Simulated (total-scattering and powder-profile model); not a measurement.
# How far must one measure? G(r) of LiFe₂P₂O₈ and the range of Q

LiFe₂P₂O₈ (space group Pca2₁, No. 29), with a = 10.341 Å, b = 5.189 Å and c = 13.738 Å (computed by DFT). G(r) was computed from the structure for X-rays, with the data cut at Q = 8, 18 and 35 Å⁻¹.

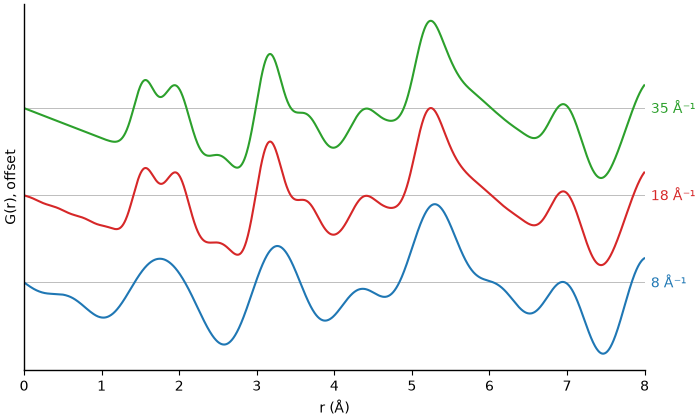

Two distances can be told apart only if they differ by about π/Q_max, which is 0.39 Å at 8 Å⁻¹ and 0.09 Å at 35 Å⁻¹. Thermal motion sets another limit: the pairs at the first distance alone give a peak about 0.32 Å wide, however far the data go. The cut also leaves ripples around every peak, with a period of about 2π/Q_max, 0.79 Å in the lowest curve. They are no distances, though they look like small peaks. The structure is taken as given: this run doesn't tell whether it is the form that the compound takes at room conditions.
